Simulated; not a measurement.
# MnNiO3: relaxation and properties, part 2 of 4

The task, for MnNiO3: find the equilibrium cell and compare with the cell as listed.

DFT PBE, scalar-relativistic, plane waves, PAW. Earlier steps stand in the parts before.

## 3. The relaxation

Input file input.yaml:

```yaml
crystal:
  lattice:
    - [2.4549767645, 1.4173814958, 4.5270045754]
    - [-2.4549767645, 1.4173814958, 4.5270045754]
    - [0.0, -2.8347629916, 4.5270045754]
  atoms:
    - { symbol: Mn, position: [0.15711607, 0.15711607, 0.15711607], spin: 2.76 }
    - { symbol: Mn, position: [0.84288393, 0.84288393, 0.84288393], spin: 2.76 }
    - { symbol: Ni, position: [0.35272129, 0.35272129, 0.35272129], spin: 1.66 }
    - { symbol: Ni, position: [0.64727871, 0.64727871, 0.64727871], spin: 1.66 }
    - { symbol: O, position: [0.22897412, 0.9459582, 0.5609324], spin: 0.17 }
    - { symbol: O, position: [0.5609324, 0.22897412, 0.9459582], spin: 0.17 }
    - { symbol: O, position: [0.9459582, 0.5609324, 0.22897412], spin: 0.17 }
    - { symbol: O, position: [0.77102588, 0.0540418, 0.4390676], spin: 0.17 }
    - { symbol: O, position: [0.0540418, 0.4390676, 0.77102588], spin: 0.17 }
    - { symbol: O, position: [0.4390676, 0.77102588, 0.0540418], spin: 0.17 }
basis:
  ecutwfc: 420
kpoints:
  mp_grid: { grid: [12, 12, 12] }
hamiltonian:
  xc: pbe
scf:
  occupations: { method: gaussian, width: 0.01 }
output:
  forces: true
  stress: true
  eigenvalues: true
  populations: true
  write_density: true
  write_potential: true
  elf: true
  volumetric_format: npy
magnetization:
  spin_polarized: true
relax:
  adjacent_minimum: "off"
  f_tol: 0.005
  max_steps: 80
  cell: { stress_tol: 0.05 }
```

On the command line:

```bash
$ dft run input.yaml --threads 2 --pin off --max-ram 5120MiB --backend cpu --events-out ev --progress --plain --runs-dir out
```

The program printed:

```text
Warning: RAYON_NUM_THREADS=2 ignored (pool sized by the plan → 2); use --threads N
Engine: dft, aarch64-unknown-linux-gnu
Pseudopotentials: kind: paw
Pseudopotential: Mn, paw, valence charge 15, recommended cutoff 420 eV (normal), Mn.paw
Pseudopotential: Ni, paw, valence charge 18, recommended cutoff 420 eV (normal), Ni.paw
Pseudopotential: O, paw, valence charge 6, recommended cutoff 420 eV (normal), O.paw
Functional definition: PBE
  parameter kappa = 0.804
  parameter beta = 0.06672455060314922
  exchange = pbe_x(kappa = kappa, mu = beta*pi^2/3)
  correlation = pbe_c(beta = beta)
Crystal: 10 atoms, lattice volume = 94.514 Å³
Basis set: ecut = 420 eV, 1839 PW (Γ), exchange–correlation on 72×72×72 points (8 copies of the dense FFT grid, shifted against one another)
Bands: 68, of which v1, the nominal top of the filled ones, is band 51 counted from 1 (50 counted from 0)
Symmetry: 6 space group operations
Space group: R-3 (ITA 148), of the structure as read, at distance tolerance 4.6e-5 Å
Magnetic group: BNS 148.17 (UNI 1247), of the structure as read, at distance tolerance 4.6e-5 Å
k-points: 294 of 1728
Non-local potential: Mn, projectors of the file, l = 0: 3, l = 1: 2, l = 2: 3, l = 3: 1
Non-local potential: Ni, projectors of the file, l = 0: 3, l = 1: 2, l = 2: 3, l = 3: 1
Non-local potential: O, projectors of the file, l = 0: 2, l = 1: 2, l = 2: 1
PAW form: soft (Blöchl's): semilocal exchange-correlation on the pseudo side does not see the compensation charge
PAW one-centre angular grid: Mn, 590 points (default); XC on 64 Gauss nodes
PAW one-centre angular grid: Ni, 590 points (default); XC on 64 Gauss nodes
PAW one-centre angular grid: O, 110 points (default); XC on 64 Gauss nodes
Initial density: superposition of atomic densities (chi_scale 0.1, normalization cell, long waves kept (reshape's long-wave potential 0.01 eV rms))
Starting moments: Σ|m| = 9.86 μB on 10 of 10 sites
Initial wavefunctions: pseudopotential atomic-orbital guess
Functional: x = pbe(κ = 0.804, μ = 0.2195149727645171), c = pbe(β = 0.06672455060314922)
SCF iter   1: F=—  HF=-22869.850054 eV  |F-HF|=—  |Δ(HF+E_count)|=         —  Δρ=1.26e-1 (↑9.27e-2 ↓1.26e-1)  dr2=3.08e1  dr2_m=1.59e0  M=8.144 μB ∫|m|=8.199 μB  β_m=0.30  ethr=3.10e-3  ⟨swp⟩=5.7  Hψ=132668  notcnv=0  defer=72
Mixer restart at iter 1: flushing history
preconditioner: auto → Kerker (q_TF=auto, 2.763 Å⁻¹)  [metal: Δε(μ)=0.002 eV  Ē_g=11.726 eV  σ=0.010 eV  W_gap=0.12  n_scr=32 (ndim 8)  ℏωp=32.0 eV  f_vac=0.004  D(μ)=5.67/eV (n_scr^D=58)]
spin=Collinear: Kerker preconditioning applied to the charge; magnetization (m = ρ↑ − ρ↓) channel mixes plain (no charge-response kernel on spin).
SCF iter   2: F=—  HF=-22871.252571 eV  |F-HF|=—  |Δ(HF+E_count)|=    1.40e0  Δρ=5.02e-2 (↑4.19e-2 ↓5.02e-2)  dr2=5.38e0  dr2_m=5.29e-1  M=8.423 μB ∫|m|=8.473 μB  β_m=0.38  ethr=3.10e-3  ⟨swp⟩=3.0  Hψ=86998  notcnv=0  defer=4672
SCF iter   3: F=—  HF=-22875.883698 eV  |F-HF|=—  |Δ(HF+E_count)|=    4.63e0  Δρ=2.72e-2 (↑2.07e-2 ↓2.72e-2)  dr2=1.26e0  dr2_m=1.53e-1  M=8.607 μB ∫|m|=8.650 μB  β_m=0.50  ethr=3.10e-3  ⟨swp⟩=2.3  Hψ=58695  notcnv=0  defer=4645
SCF iter   4: F=—  HF=-22878.598873 eV  |F-HF|=—  |Δ(HF+E_count)|=    2.72e0  Δρ=1.87e-2 (↑1.38e-2 ↓1.87e-2)  dr2=5.05e-1  dr2_m=8.43e-2  M=8.979 μB ∫|m|=9.020 μB  β_m=0.69  ethr=1.24e-3  ⟨swp⟩=2.7  Hψ=57021  notcnv=0  defer=4645
SCF iter   5: F=—  HF=-22879.437190 eV  |F-HF|=—  |Δ(HF+E_count)|=   8.38e-1  Δρ=2.35e-2 (↑1.08e-2 ↓2.35e-2)  dr2=3.26e-1  dr2_m=1.93e-1  M=9.664 μB ∫|m|=9.703 μB  β_m=0.73  ethr=4.95e-4  ⟨swp⟩=2.6  Hψ=67808  notcnv=0  defer=4639
SCF iter   6: F=—  HF=-22879.618425 eV  |F-HF|=—  |Δ(HF+E_count)|=   1.81e-1  Δρ=7.13e-3 (↑7.13e-3 ↓3.06e-3)  dr2=5.46e-2  dr2_m=1.12e-2  M=10.000 μB ∫|m|=10.060 μB  β_m=0.81  ethr=3.19e-4  ⟨swp⟩=3.0  Hψ=74605  notcnv=0  defer=4639
SCF iter   7: F=—  HF=-22879.618946 eV  |F-HF|=—  |Δ(HF+E_count)|=         —  Δρ=6.57e-3 (↑4.94e-3 ↓6.57e-3)  dr2=1.08e-2  dr2_m=2.58e-2  M=10.000 μB ∫|m|=10.074 μB  β_m=0.81  ethr=5.36e-5  ⟨swp⟩=2.5  Hψ=74582  notcnv=0  defer=4659
Mixer restart at iter 7: flushing history
SCF iter   8: F=—  HF=-22879.622578 eV  |F-HF|=—  |Δ(HF+E_count)|=   3.63e-3  Δρ=1.58e-3 (↑1.56e-3 ↓1.58e-3)  dr2=6.80e-4  dr2_m=1.91e-3  M=10.000 μB ∫|m|=10.070 μB  β_m=0.91  ethr=1.06e-5  ⟨swp⟩=3.0  Hψ=73204  notcnv=0  defer=4659
SCF iter   9: F=—  HF=-22879.622743 eV  |F-HF|=—  |Δ(HF+E_count)|=   1.65e-4  Δρ=1.06e-3 (↑8.08e-4 ↓1.06e-3)  dr2=2.13e-3  dr2_m=8.79e-5  M=10.000 μB ∫|m|=10.069 μB  β_m=0.75  ethr=6.66e-7  ⟨swp⟩=2.7  Hψ=79272  notcnv=0  defer=4659
SCF iter  10: F=—  HF=-22879.622068 eV  |F-HF|=—  |Δ(HF+E_count)|=   6.75e-4  Δρ=4.57e-4 (↑3.27e-4 ↓4.57e-4)  dr2=3.06e-4  dr2_m=8.12e-6  M=10.000 μB ∫|m|=10.070 μB  β_m=0.68  ethr=6.66e-7  ⟨swp⟩=2.0  Hψ=75313  notcnv=0  defer=4659
SCF iter  11: F=—  HF=-22879.622053 eV  |F-HF|=—  |Δ(HF+E_count)|=   1.52e-5  Δρ=1.75e-4 (↑1.75e-4 ↓1.45e-4)  dr2=9.51e-5  dr2_m=1.69e-6  M=10.000 μB ∫|m|=10.069 μB  β_m=0.73  ethr=3.00e-7  ⟨swp⟩=2.0  Hψ=72908  notcnv=0  defer=4659
SCF iter  12: F=—  HF=-22879.622089 eV  |F-HF|=—  |Δ(HF+E_count)|=   3.55e-5  Δρ=1.11e-4 (↑7.18e-5 ↓1.11e-4)  dr2=3.33e-5  dr2_m=1.03e-6  M=10.000 μB ∫|m|=10.070 μB  β_m=0.87  ethr=9.32e-8  ⟨swp⟩=2.0  Hψ=60918  notcnv=0  defer=4659
SCF iter  13: F=—  HF=-22879.622099 eV  |F-HF|=—  |Δ(HF+E_count)|=   1.01e-5  Δρ=3.92e-5 (↑3.92e-5 ↓3.73e-5)  dr2=7.03e-6  dr2_m=8.26e-8  M=10.000 μB ∫|m|=10.069 μB  β_m=0.93  ethr=3.26e-8  ⟨swp⟩=2.0  Hψ=56607  notcnv=0  defer=4659
SCF iter  14: F=—  HF=-22887.920103 eV  |F-HF|=—  |Δ(HF+E_count)|=         —  Δρ=2.36e-1 (↑2.36e-1 ↓2.31e-1)  dr2=3.04e-2  dr2_m=4.72e1  M=2.000 μB ∫|m|=8.376 μB  β_m=1.00  ethr=6.90e-9  ⟨swp⟩=2.0  Hψ=55032  notcnv=0  defer=4659
Mixer restart at iter 14: flushing history
SCF iter  15: F=—  HF=-22880.459066 eV  |F-HF|=—  |Δ(HF+E_count)|=    7.46e0  Δρ=1.91e-2 (↑5.15e-3 ↓1.91e-2)  dr2=2.53e-1  dr2_m=7.76e-2  M=2.000 μB ∫|m|=8.535 μB  β_m=0.93  ethr=4.90e-5  ⟨swp⟩=5.0  Hψ=104924  notcnv=0  defer=4659
SCF iter  16: F=—  HF=-22880.588560 eV  |F-HF|=—  |Δ(HF+E_count)|=   1.29e-1  Δρ=2.22e-2 (↑2.22e-2 ↓1.49e-2)  dr2=7.25e-1  dr2_m=1.39e-2  M=2.000 μB ∫|m|=8.577 μB  β_m=0.71  ethr=4.90e-5  ⟨swp⟩=4.0  Hψ=95591  notcnv=0  defer=4647
SCF iter  17: F=—  HF=-22880.395246 eV  |F-HF|=—  |Δ(HF+E_count)|=   1.93e-1  Δρ=4.89e-3 (↑1.76e-3 ↓4.89e-3)  dr2=1.74e-2  dr2_m=5.51e-3  M=2.000 μB ∫|m|=8.588 μB  β_m=0.74  ethr=4.90e-5  ⟨swp⟩=3.0  Hψ=89940  notcnv=0  defer=4651
SCF iter  18: F=—  HF=-22880.391752 eV  |F-HF|=—  |Δ(HF+E_count)|=   3.49e-3  Δρ=2.00e-3 (↑2.00e-3 ↓9.06e-4)  dr2=4.12e-3  dr2_m=9.54e-4  M=2.000 μB ∫|m|=8.621 μB  β_m=0.63  ethr=1.70e-5  ⟨swp⟩=3.0  Hψ=76515  notcnv=0  defer=4651
SCF iter  19: F=—  HF=-22880.390584 eV  |F-HF|=—  |Δ(HF+E_count)|=   1.17e-3  Δρ=5.63e-4 (↑5.63e-4 ↓2.65e-4)  dr2=4.50e-4  dr2_m=4.98e-5  M=2.000 μB ∫|m|=8.626 μB  β_m=0.82  ethr=4.04e-6  ⟨swp⟩=2.7  Hψ=72594  notcnv=0  defer=4651
SCF iter  20: F=—  HF=-22880.390568 eV  |F-HF|=—  |Δ(HF+E_count)|=   1.60e-5  Δρ=2.33e-4 (↑2.33e-4 ↓1.57e-4)  dr2=8.00e-5  dr2_m=4.16e-6  M=2.000 μB ∫|m|=8.631 μB  β_m=0.91  ethr=4.42e-7  ⟨swp⟩=2.2  Hψ=60275  notcnv=0  defer=4651
SCF iter  21: F=—  HF=-22880.390586 eV  |F-HF|=—  |Δ(HF+E_count)|=   1.75e-5  Δρ=9.53e-5 (↑9.53e-5 ↓7.31e-5)  dr2=1.90e-5  dr2_m=3.73e-7  M=2.000 μB ∫|m|=8.631 μB  β_m=0.95  ethr=7.85e-8  ⟨swp⟩=2.0  Hψ=44013  notcnv=0  defer=4651
SCF iter  22: F=—  HF=-22880.390584 eV  |F-HF|=—  |Δ(HF+E_count)|=   1.47e-6  Δρ=1.26e-5 (↑1.07e-5 ↓1.26e-5)  dr2=9.66e-7  dr2_m=6.65e-9  M=2.000 μB ∫|m|=8.631 μB  β_m=0.98  ethr=1.87e-8  ⟨swp⟩=2.0  Hψ=45608  notcnv=0  defer=4651
SCF iter  23: F=—  HF=-22880.390585 eV  |F-HF|=—  |Δ(HF+E_count)|=   4.59e-7  Δρ=9.19e-6 (↑7.36e-6 ↓9.19e-6)  dr2=3.31e-7  dr2_m=5.31e-9  M=2.000 μB ∫|m|=8.631 μB  β_m=0.99  ethr=9.48e-10  ⟨swp⟩=2.0  Hψ=51666  notcnv=0  defer=4651
SCF iter  24: F=—  HF=-22880.390585 eV  |F-HF|=—  |Δ(HF+E_count)|=   1.95e-8  Δρ=4.52e-6 (↑4.52e-6 ↓3.08e-6)  dr2=3.56e-8  dr2_m=1.94e-9  M=2.000 μB ∫|m|=8.631 μB  β_m=0.99  ethr=3.25e-10  ⟨swp⟩=2.2  Hψ=61799  notcnv=0  defer=4651
SCF iter  25: F=—  HF=-22880.390585 eV  |F-HF|=—  |Δ(HF+E_count)|=   3.69e-8  Δρ=7.34e-6 (↑5.64e-6 ↓7.34e-6)  dr2=1.64e-7  dr2_m=1.35e-9  M=2.000 μB ∫|m|=8.631 μB  β_m=1.00  ethr=3.49e-11  ⟨swp⟩=2.0  Hψ=55625  notcnv=0  defer=4651
SCF iter  26: F=-22880.390585 eV  HF=-22880.390585 eV  |F-HF|=6.88e-10  |Δ(HF+E_count)|=   1.34e-8  Δρ=6.89e-7 (↑6.89e-7 ↓4.79e-7)  dr2=1.43e-9  dr2_m=2.12e-11  M=2.000 μB ∫|m|=8.631 μB  ethr=3.49e-11  ⟨swp⟩=12.2  Hψ=273072  notcnv=0
SCF 1 converged in 26 iterations: F = -22880.390585 eV  dr2 = 1.43e-9
relax step   1: F+E_penalty+E_count = -22880.39058473 eV  Δ(F+E_penalty+E_count) = +0.000e0 eV  max|allowed force component| = 5.831e-1 eV/Å  Δτ_max = 0.0000 Å  P = +0.403 GPa  Ω = 94.514 Å³  (26 SCF iters, dr2 threshold 1.00e-7 eV, accepted)
[... from here on, the SCF cycles and remarks between the steps are left out ...]
relax step   2: F+E_penalty+E_count = -22880.40980783 eV  Δ(F+E_penalty+E_count) = -1.922e-2 eV  max|allowed force component| = 3.780e-1 eV/Å  Δτ_max = 0.0155 Å  P = +0.218 GPa  Ω = 94.574 Å³  energy of the carried Pulay correction = -3.058e-4 eV  (9 SCF iters, dr2 threshold 1.00e-6 eV, accepted)
relax step   3: F+E_penalty+E_count = -22880.42247833 eV  Δ(F+E_penalty+E_count) = -1.267e-2 eV  max|allowed force component| = 7.164e-2 eV/Å  Δτ_max = 0.0198 Å  P = -0.078 GPa  Ω = 94.548 Å³  energy of the carried Pulay correction = -1.727e-4 eV  (10 SCF iters, dr2 threshold 1.00e-6 eV, accepted)
relax step   4: F+E_penalty+E_count = -22880.42408784 eV  Δ(F+E_penalty+E_count) = -1.610e-3 eV  max|allowed force component| = 1.217e-2 eV/Å  Δτ_max = 0.0037 Å  P = +0.221 GPa  Ω = 94.407 Å³  energy of the carried Pulay correction = +5.447e-4 eV  (10 SCF iters, dr2 threshold 3.21e-7 eV, accepted)
relax step   5: F+E_penalty+E_count = -22880.42336148 eV  Δ(F+E_penalty+E_count) = +7.264e-4 eV  max|allowed force component| = 8.801e-3 eV/Å  Δτ_max = 0.0008 Å  P = -0.170 GPa  Ω = 94.556 Å³  energy of the carried Pulay correction = -2.144e-4 eV  (10 SCF iters, dr2 threshold 1.30e-7 eV, accepted)
relax step   6: F+E_penalty+E_count = -22880.42373011 eV  Δ(F+E_penalty+E_count) = -3.686e-4 eV  max|allowed force component| = 2.210e-3 eV/Å  Δτ_max = 0.0008 Å  P = +0.001 GPa  Ω = 94.494 Å³  energy of the carried Pulay correction = +1.029e-4 eV  (10 SCF iters, dr2 threshold 7.39e-8 eV, accepted)
relax step   7: F+E_penalty+E_count = -22880.42359236 eV  Δ(F+E_penalty+E_count) = +1.377e-4 eV  max|allowed force component| = 2.220e-3 eV/Å  Δτ_max = 0.0000 Å  P = -0.002 GPa  Ω = 94.494 Å³  stress off target by 1.50e-2 GPa  SCF on the basis re-selected at this cell (its energy is not comparable with the rows above)  (14 SCF iters)
basis re-selected at this cell: Δ(F+E_penalty+E_count) = +1.377e-4 eV, ΔP = -0.003 GPa vs the last step (what re-selecting the basis moved, of the pressure what is left beyond the Pulay correction that the steps carried, after the strain that the cell walked since its last selection, with what the two solves' SCF thresholds leave and, on support functions, any second-order correction that the steps lacked; it is no measure of the basis error at this ecutwfc). This SCF's stress stands 1.50e-2 GPa from its target on what of the cell is left free (relax.cell.stress_tol is 5.00e-2 GPa) and its largest allowed force component is 2.22e-3 eV/Å (relax.f_tol is 5.00e-3 eV/Å): within both
SCF converged after 14 iterations
Magnetization: 2.0000 μB (52.0000 up, 50.0000 down)
Absolute magnetization: 8.6380 μB (∫|ρ↑−ρ↓|, with the PAW one-centre terms)
Spin contamination: 3.2165 ħ² per cell (⟨S²⟩ above its minimum at these occupations)
Per-site moments (μB) at R_I (Å): [(2.250724297862677, 0.7763526760641578), (2.250724297862677, 0.776352676064158), (-1.3641630203921857, 0.8163309849522675), (-1.3641630203921853, 0.816330984952267), (-0.07094726155622795, 0.776352676064158), (-0.07094726155622805, 0.776352676064158), (-0.07094726155622788, 0.7763526760641581), (-0.07094726155622814, 0.7763526760641581), (-0.07094726155622806, 0.7763526760641578), (-0.07094726155622808, 0.7763526760641579)]
Free energy (F): -22880.423592 eV
Harris-Foulkes:  -22880.423592 eV  (|F-HF|=2.91e-11)
Internal energy: -22880.423592 eV  (E = F + TS)
E sigma→0 (E₀):  -22880.423592 eV
Fermi energy:    12.001928 eV
--- Per-component energies (eV) ---
  E_band       = -1303.923472
  E_kinetic    = 2201.978517
  E_local      = -14165.312825  (includes V_loc(G=0)·N_el)
  E_nonlocal   = 2046.287528
  E_hartree    = 5763.415809
  E_xc         = -833.475271
  E_vxc        = -1066.647801  (∫ρ·V_xc dr)
  E_paw        = -6801.391316  (= ΣΔE_a)
  E_vpaw       = -1847.076004  (= ΣTr[D̂ρ^β])
  E_aug_tail   = 0.015629  (compensation charges beyond the density's cutoff)
  E_ewald      = -11091.941663
  E_smearing   = -0.000000  (= −TS)
  E_closure    = 0.000000  (closes the sum)
  Σ components = -22880.423592   (vs F -22880.423592, Δ=0.00e0)
--- Forces (eV/Å), atoms counted from 1 ---
  atom   1  Mn    -0.00000000    -0.00000000    -0.00064410
  atom   2  Mn     0.00000000     0.00000000     0.00064410
  atom   3  Ni     0.00000000     0.00000000    -0.00087019
  atom   4  Ni     0.00000000    -0.00000000     0.00087019
  atom   5  O      0.00222011     0.00014658    -0.00219429
  atom   6  O     -0.00123699     0.00184938    -0.00219429
  atom   7  O     -0.00098312    -0.00199596    -0.00219429
  atom   8  O     -0.00222011    -0.00014658     0.00219429
  atom   9  O      0.00098312     0.00199596     0.00219429
  atom  10  O      0.00123699    -0.00184938     0.00219429
  max |Σ_I F_I| component: 4.99e-18 eV/Å
--- Stress (GPa, compression-positive) ---
        0.004725      -0.000000      -0.000000
        0.000000       0.004725      -0.000000
       -0.000000      -0.000000      -0.014975
  P = ⅓ Tr σ = -0.0018 GPa (-0.018 kbar)
--- Band table (eV; the first three rows and the last of 588) ---
  k-point 0 ↑: bands = ["-90.5853", "-90.5833", "-69.8489", "-69.8351", "-51.0212", "-51.0193", "-51.0119", "-51.0119", "-50.9974", "-50.9974", "-38.5852", "-38.5852", "-38.5698", "-38.5502", "-38.5112", "-38.5112", "-8.1622", "-6.3959", "-6.3492", "-6.3492", "-6.3073", "-6.3073", "4.2603", "5.3757", "5.4591", "5.4591", "5.4592", "5.4592", "6.3055", "6.3055", "6.5694", "6.9456", "6.9456", "7.4481", "8.2319", "8.5979", "8.5979", "9.1574", "9.3062", "9.3062", "9.9093", "9.9541", "9.9541", "10.1851", "10.3883", "10.3883", "10.7479", "10.7479", "11.4127", "11.5275", "11.5275", "11.5718", "12.6824", "12.6824", "12.8691", "12.8691", "14.1488", "14.1488", "14.5346", "14.5346", "16.7896", "20.4717", "22.9554", "23.0753", "23.4794", "23.4794", "23.6465", "24.6628"]
[... 3 lines left out ...]
--- Relaxed structure (6 steps of the walk, 6 accepted, 1 SCFs on fresh bases) ---
  F+E_penalty+E_count = -22880.42359236 eV   max|allowed force component| = 2.220e-3 eV/Å   (the final SCF, on the basis selected at the relaxed cell)
  cell:  # Å, volume = 94.4937 Å³
    - [2.4542665987663668, 1.4169714814608692, 4.528651965444526]
    - [-2.4542665987663668, 1.4169714814608692, 4.528651965444526]
    - [1.8894286712955692e-20, -2.8339429629217383, 4.528651965444526]
  atoms:
    - { symbol: Mn, position: [0.15429378228283375, 0.15429378228283375, 0.15429378228283375] }
    - { symbol: Mn, position: [0.8457062177171663, 0.8457062177171663, 0.8457062177171663] }
    - { symbol: Ni, position: [0.3546673620503903, 0.3546673620503903, 0.3546673620503903] }
    - { symbol: Ni, position: [0.6453326379496096, 0.6453326379496096, 0.6453326379496096] }
    - { symbol: O, position: [0.230047278871786, 0.946594645121361, 0.5597458073983868] }
    - { symbol: O, position: [0.5597458073983868, 0.23004727887178594, 0.9465946451213612] }
    - { symbol: O, position: [0.9465946451213609, 0.5597458073983868, 0.230047278871786] }
    - { symbol: O, position: [0.7699527211282141, 0.053405354878639066, 0.4402541926016133] }
    - { symbol: O, position: [0.05340535487863901, 0.4402541926016133, 0.7699527211282142] }
    - { symbol: O, position: [0.44025419260161336, 0.7699527211282142, 0.053405354878638955] }
--- Löwdin populations: 10 sites ---
  site symbol       q [e]    m [muB]
     0     Mn     13.7131     2.5610
     1     Mn     13.7131     2.5610
     2     Ni     16.8609    -1.3345
     3     Ni     16.8609    -1.3345
     4      O      6.7420    -0.0820
     5      O      6.7420    -0.0820
     6      O      6.7420    -0.0820
     7      O      6.7420    -0.0820
     8      O      6.7420    -0.0820
     9      O      6.7420    -0.0820
  spilling = 0.003924 (of n_electrons = 102.000000)
```

It took 22 min on 2 threads of Arm Neoverse V2, shared host; peak memory 3.5 GiB.

Relaxation path:

| step | energy from step 1 (eV/cell) | largest force component (eV/Å) | pressure (GPa) | volume (Å³) |
| --- | --- | --- | --- | --- |
| 1 | 0.0000 | 0.5831 | 0.40 | 94.51 |
| 2 | -0.0192 | 0.3780 | 0.22 | 94.57 |
| 3 | -0.0319 | 0.0716 | -0.08 | 94.55 |
| 4 | -0.0335 | 0.0122 | 0.22 | 94.41 |
| 5 | -0.0328 | 0.0088 | -0.17 | 94.56 |
| 6 | -0.0331 | 0.0022 | 0.00 | 94.49 |
| 7 | -0.0330 | 0.0022 | 0.00 | 94.49 |

Step 1 is the start. Step 7 repeats the geometry before it on a plane-wave basis chosen anew for that cell, so its energy need not be comparable with the rows above.

Lengths and angles in the start's conventional setting:

|  | before | after | change |
| --- | --- | --- | --- |
| a (Å) | 4.910 | 4.909 | 0.0 % |
| b (Å) | 4.910 | 4.909 | 0.0 % |
| c (Å) | 13.581 | 13.586 | 0.0 % |
| volume (Å³/atom) | 9.45 | 9.45 | 0.0 % |
| shortest distance (Å) | 1.895 | 1.882 | -0.7 % |
| space group (0.01 Å) | R-3 | R-3 | same |

Forces and stress were held to the start's 6 operations: a distortion of lower symmetry was not tested.

Per atom:

```
atom  moment in the atom's sphere (μB)  Löwdin electrons
 Mn1                              2.25             13.71
 Mn2                              2.25             13.71
 Ni3                             -1.36             16.86
 Ni4                             -1.36             16.86
  O5                             -0.07              6.74
  O6                             -0.07              6.74
  O7                             -0.07              6.74
  O8                             -0.07              6.74
  O9                             -0.07              6.74
 O10                             -0.07              6.74
```

The Löwdin counts miss 0.40 of the 102 electrons, which the atomic orbitals do not span, so they are no charges.

The maps below are laid out on this run's own conventional cell (a, b, c = 4.909, 4.909, 13.586 Å).

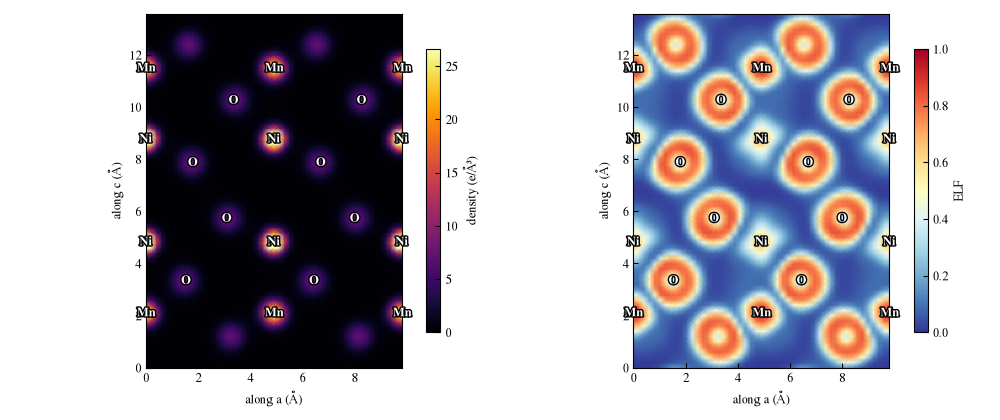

Density (left) and ELF (right) in a lattice plane of the grid's cell (edges 4.91 and 13.59 Å, at 0.000 of the third edge), which holds Mn and Ni and O. Only atoms in the plane are labelled; the density scale stops at 26.62 e/Å³. Both are smooth fields of the valence electrons: close to the nuclei they are not physical.

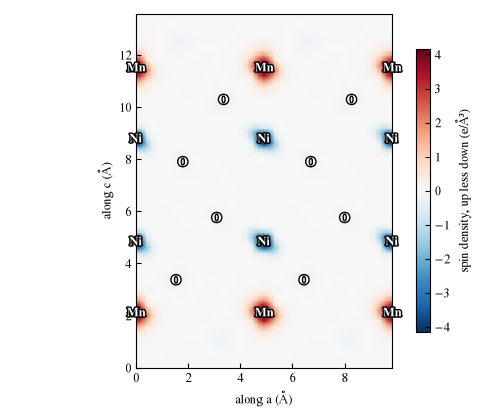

Spin density in a lattice plane of the grid's cell (edges 4.91 and 13.59 Å, at 0.000 of the third edge), which holds Mn and Ni and O.

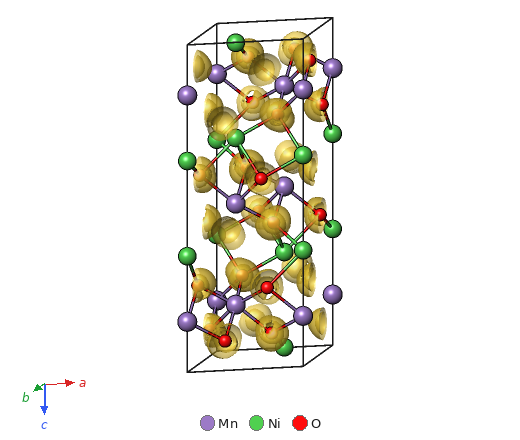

Surface of ELF = 0.79, drawn in one cell.

Outside the cores ELF peaks at 0.85 on the O–Mn line, 0.7 Å from O; 0.85 in the shell around O, 0.6 Å from O; 0.85 beside O, off the lines to its neighbours, 0.6 Å from O.

(Continued in part 3 of 4.)
